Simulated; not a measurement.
# Field-gradient calculation, with input and output: SiC

SiC (F-43m, 2 atoms in the cell), computed with DFT, PBE, plane waves, PAW, no spin polarisation.

The structure derives from an entry of the Crystallography Open Database.

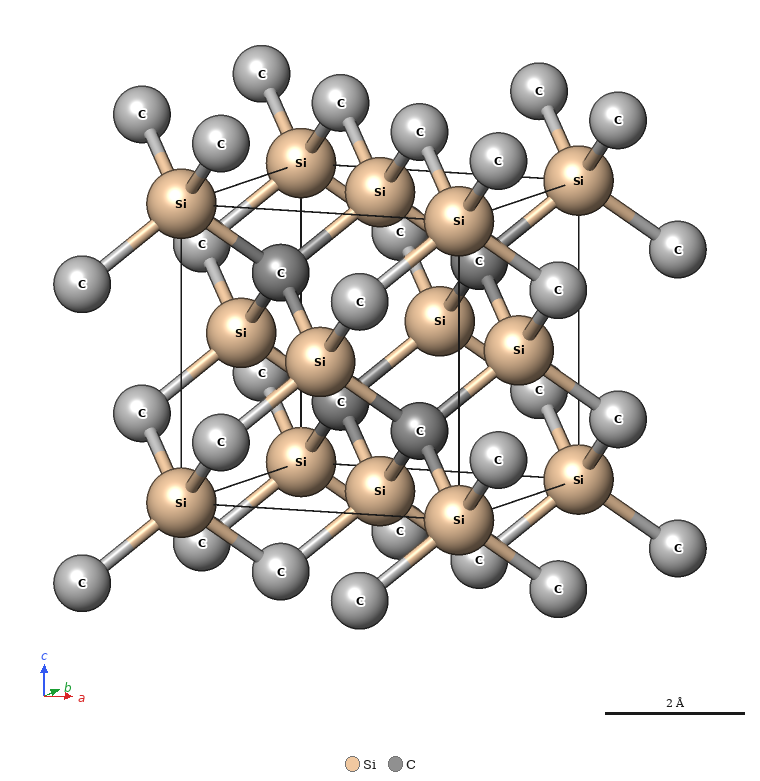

Figure 1. The structure as given in the input (ball-and-stick view of the cell 4 times as large as that of the calculation, set on its symmetry axes, seen slightly off an axis; neighbours outside the cell are drawn fainter). Near neighbours in the crystal (not all of them lie inside the picture): Si has 4 C at 1.89 Å; C has 4 Si at 1.89 Å.

Input:
```yaml
crystal:
  lattice:
    - [0.0, 2.179, 2.179]
    - [2.179, 0.0, 2.179]
    - [2.179, 2.179, 0.0]
  atoms:
    - { symbol: Si, position: [0.0, 0.0, 0.0] }
    - { symbol: C, position: [0.25, 0.25, 0.25] }
kpoints:
  mp_grid: { grid: [26, 26, 26] }
scf:
  occupations: { method: fermi_dirac, width: 0.02 }
hamiltonian:
  xc: pbe
  pseudopotentials: { kind: paw }
output:
  forces: true
  stress: true
  populations: true
  efg: { contact_densities: true }
  write_density: true
  write_potential: true
  elf: true
  volumetric_format: npy
```

Hardware: 1 thread of Intel Xeon (Sapphire Rapids), 64 GiB of memory available, shared host.

Run as:
```bash
dft run input.yaml --threads 1 --pin off --max-ram 3072MiB --backend cpu --events-out ev --progress --plain --runs-dir out
```

Output:
```
Engine: dft, x86_64-unknown-linux-gnu
Pseudopotentials: kind: paw
Pseudopotential: Si, paw, valence charge 4, recommended cutoff 420 eV (normal), Si.paw
Pseudopotential: C, paw, valence charge 4, recommended cutoff 420 eV (normal), C.paw
Functional definition: PBE
  parameter kappa = 0.804
  parameter beta = 0.06672455060314922
  exchange = pbe_x(kappa = kappa, mu = beta*pi^2/3)
  correlation = pbe_c(beta = beta)
Crystal: 2 atoms, lattice volume = 20.692 Å³
Basis set: ecut = 420 eV, 411 PW (Γ), exchange–correlation on 48×48×48 points (8 copies of the dense FFT grid, shifted against one another)
Bands: 8, of which v1, the nominal top of the filled ones, is band 4 counted from 1 (3 counted from 0)
Symmetry: 24 space group operations
Space group: F-43m (ITA 216), of the structure as read, at distance tolerance 2.7e-5 Å
k-points: 511 of 17576 (time reversal used)
Non-local potential: Si, projectors of the file, l = 0: 2, l = 1: 2, l = 2: 2
Non-local potential: C, projectors of the file, l = 0: 2, l = 1: 2, l = 2: 1
PAW form: soft (Blöchl's): semilocal exchange-correlation on the pseudo side does not see the compensation charge
PAW one-centre angular grid: Si, 110 points (default); XC on 64 Gauss nodes
PAW one-centre angular grid: C, 110 points (default); XC on 64 Gauss nodes
Initial density: superposition of atomic densities (neutral atoms: chi_scale 0, normalization atom), corrected by the library's trained network
Initial wavefunctions: pseudopotential atomic-orbital guess
Functional: x = pbe(κ = 0.804, μ = 0.2195149727645171), c = pbe(β = 0.06672455060314922)
SCF iter   1: F=—  HF=-887.157109 eV  |F-HF|=—  |Δ(HF+E_count)|=         —  Δρ=2.27e-3  dr2=1.09e-3  ethr=1.77e-3  ⟨swp⟩=6.1  Hψ=34763  notcnv=0
preconditioner: auto → none  [insulator: Δε(μ)=1.336 eV  Ē_g=14.040 eV  σ=0.020 eV  W_gap=1.00  n_scr=0 (ndim 8)  ℏωp=23.1 eV  f_vac=0.000  D(μ)=0.00/eV (n_scr^D=0)  ε∞_Penn≈3.7]
SCF iter   2: F=—  HF=-887.157090 eV  |F-HF|=—  |Δ(HF+E_count)|=   1.89e-5  Δρ=8.41e-4  dr2=9.09e-5  ethr=1.36e-5  ⟨swp⟩=2.5  Hψ=11609  notcnv=0
SCF iter   3: F=—  HF=-887.157102 eV  |F-HF|=—  |Δ(HF+E_count)|=   1.14e-5  Δρ=3.60e-4  dr2=6.65e-6  ethr=1.14e-6  ⟨swp⟩=2.6  Hψ=6068  notcnv=0
SCF iter   4: F=—  HF=-887.157128 eV  |F-HF|=—  |Δ(HF+E_count)|=   2.64e-5  Δρ=4.03e-5  dr2=2.84e-7  ethr=8.31e-8  ⟨swp⟩=2.1  Hψ=5980  notcnv=0
iter 5 did not close the SCF: its close was put off for the readings that it lacked (scf_convergence_deferred on its scf_iter line)
SCF iter   5: F=-887.157128 eV  HF=-887.157128 eV  |F-HF|=1.26e-9  |Δ(HF+E_count)|=   1.59e-7  Δρ=3.02e-6  dr2=1.10e-9  ethr=3.55e-9  ⟨swp⟩=2.1  Hψ=6041  notcnv=0
SCF iter   6: F=-887.157128 eV  HF=-887.157128 eV  |F-HF|=4.23e-11  |Δ(HF+E_count)|=   1.54e-9  Δρ=4.13e-7  dr2=2.06e-11  ethr=1.38e-11  ⟨swp⟩=4.5  Hψ=18471  notcnv=0
SCF 1 converged in 6 iterations: F = -887.157128 eV  dr2 = 2.06e-11
  greatest PAW one-centre occupation: 0.645 electrons in one spin orbital (limit 2), on the C atom at site 1 (counted from 0), in its partial waves of l = 0
SCF converged after 6 iterations
Free energy (F): -887.157128 eV
Harris-Foulkes:  -887.157128 eV  (|F-HF|=4.23e-11)
Internal energy: -887.157128 eV  (E = F + TS)
E sigma→0 (E₀):  -887.157128 eV
Fermi energy:    10.179214 eV
--- Per-component energies (eV) ---
  E_band       = 28.693515
  E_kinetic    = 135.722036
  E_local      = -104.406682  (includes V_loc(G=0)·N_el)
  E_nonlocal   = 51.849492
  E_hartree    = 32.056248
  E_xc         = -105.503187
  E_vxc        = -109.369788  (∫ρ·V_xc dr)
  E_paw        = -612.091266  (= ΣΔE_a)
  E_vpaw       = -9.214027  (= ΣTr[D̂ρ^β])
  E_aug_tail   = 0.000011  (compensation charges beyond the density's cutoff)
  E_ewald      = -284.783780
  E_smearing   = -0.000000  (= −TS)
  E_closure    = -0.000000  (closes the sum)
  Σ components = -887.157128   (vs F -887.157128, Δ=0.00e0)
--- Forces (eV/Å), atoms counted from 1 ---
  atom   1  Si     0.00000000    -0.00000000    -0.00000000
  atom   2  C     -0.00000000     0.00000000     0.00000000
  max |Σ_I F_I| component: 1.48e-16 eV/Å
--- Stress (GPa, compression-positive) ---
        3.268009      -0.000000      -0.000000
        0.000000       3.268009       0.000000
       -0.000000       0.000000       3.268009
  P = ⅓ Tr σ = 3.2680 GPa (32.680 kbar)
--- PAW observables at the nuclei: V_zz in 10²¹ V/m², potentials from the cell's mean, atoms counted from 1 ---
  atom   1  Si V_zz =    +0.000000   η = 0.0000   by run symmetry: forbidden
            electrostatic potential = -1362.159907 V   contact ρ = 12806.964829 e/Å³
  atom   2  C  V_zz =    +0.000000   η = 0.0000   by run symmetry: forbidden
            electrostatic potential = -418.654987 V   contact ρ = 866.900316 e/Å³
--- Band table (eV; the first three rows and the last of 511) ---
  k-point 0: bands = ["-5.9244", "9.4794", "9.4794", "9.4794", "15.6931", "16.7892", "16.7892", "16.7892"]
  k-point 1: bands = ["-5.8954", "9.3122", "9.4584", "9.4584", "15.7731", "16.8030", "16.8292", "16.8292"]
  k-point 2: bands = ["-5.8086", "8.8519", "9.3980", "9.3980", "15.9200", "16.9041", "16.9407", "16.9407"]
  k-point 510: bands = ["-0.6786", "2.4385", "4.5230", "4.8120", "14.6003", "18.4675", "19.0141", "19.7229"]
--- Löwdin populations: 2 sites ---
  site symbol       q [e]
     0     Si      2.9459
     1      C      4.9773
  spilling = 0.009599 (of n_electrons = 8.000000)
```

File populations.tsv:
```
# site	symbol	l	j	q
# orbitals = lowdin
# n_electrons = 8.000000
# spilling = 0.009599
0	Si	0_3S	-	0.907749
0	Si	1_3P	-	2.038151
1	C	0_2S	-	1.158330
1	C	1_2P	-	3.818977
```

File rho_z.tsv:
```
# z_ang	rho[e/angstrom^3]
# format = dft-planar-average/11
# lattice	0.000000000	2.179000000	2.179000000
# lattice	2.179000000	0.000000000	2.179000000
# lattice	2.179000000	2.179000000	0.000000000
# sites	2
# site	14	0.000000000	0.000000000	0.000000000
# site	6	1.089500000	1.089500000	1.089500000
0.000000	4.125164e-1
0.128399	4.792867e-1
0.256798	5.427512e-1
0.385196	5.934447e-1
0.513595	6.229686e-1
0.641994	6.271864e-1
0.770393	6.079678e-1
0.898792	5.712865e-1
1.027190	5.233622e-1
1.155589	4.688633e-1
1.283988	4.119909e-1
1.412387	3.574760e-1
1.540786	3.097444e-1
1.669184	2.716294e-1
1.797583	2.440003e-1
1.925982	2.260867e-1
2.054381	2.161220e-1
2.182780	2.122587e-1
2.311179	2.135247e-1
2.439577	2.204994e-1
2.567976	2.353298e-1
2.696375	2.608490e-1
2.824774	2.992044e-1
2.953173	3.506158e-1
```

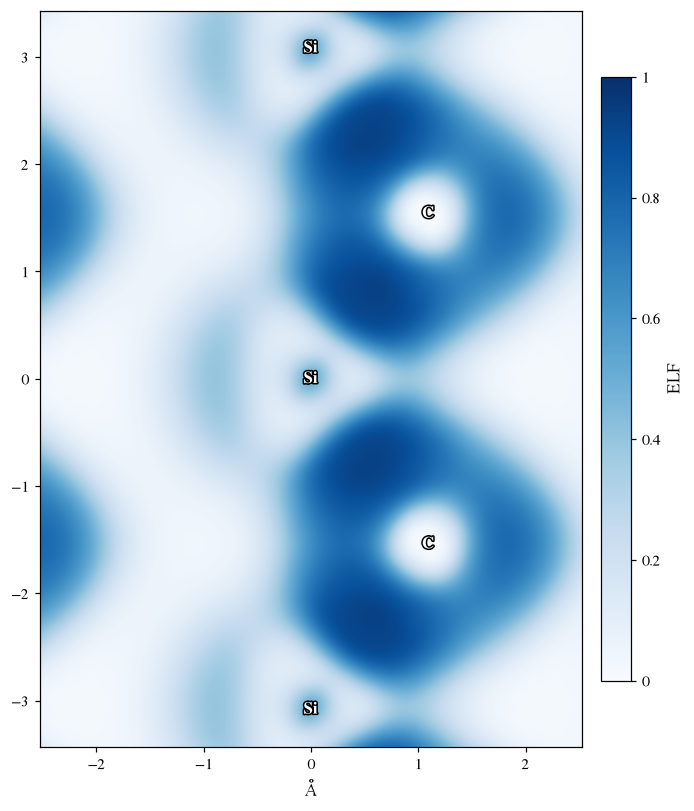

Figure 2. ELF on the (110) plane of the conventional cell. Atoms in the plane: Si and C. The fields are those of the smooth PAW valence density.

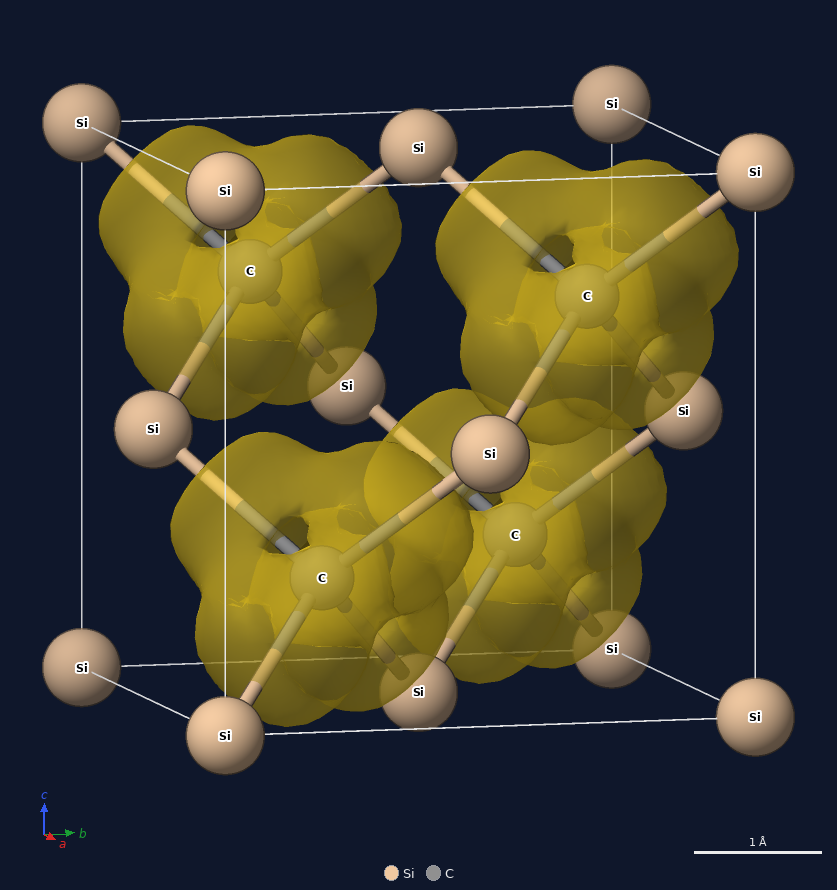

Figure 3. Isosurface of the electron localisation function at 0.7 (yellow), seen slightly off an axis. Core shells and regions of very low density are left out. Sticks mark near contacts. The outline is the cell set on symmetry axes. Along the contacts the grid gives the following. Si–C (1.89 Å): the ELF peaks at about 0.95 between the atoms (localised, shared-pair bonding).

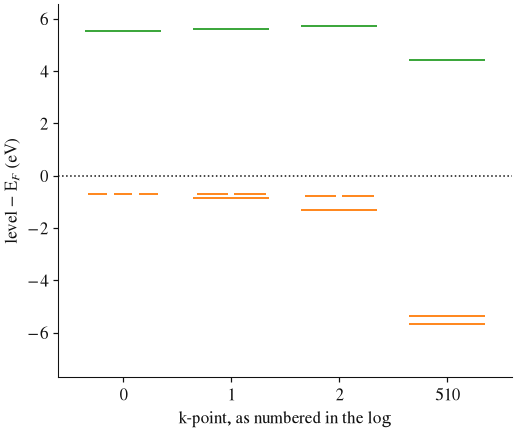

Figure 4. Kohn–Sham levels near the Fermi level (dotted) at the few k-points that the log prints; levels within 0.02 eV of each other stand side by side. Among these points the highest filled and lowest empty levels are 5.12 eV apart; the gap on the full mesh, 1.36 eV, has an edge at a point that isn't printed.

Key numbers:

| quantity | value |
| --- | --- |
| outcome | converged |
| space group (tolerance 0.01 Å) | F-43m (216) |
| electrons treated | 8 |
| free energy | −887.1571 eV |
| Fermi energy | 10.179 eV |
| gap on the k-point mesh | 1.36 eV |
| pressure | 3.27 GPa |
| field gradient V_zz (10²¹ V/m²) | zero at all sites |
| largest force (length of the vector) | under 0.001 eV/Å |
| wall time | 9.1 s |
| peak memory | 0.5 GiB |

Notes:

Settings chosen away from the usual ones: kpoints.mp_grid.grid = [26, 26, 26].
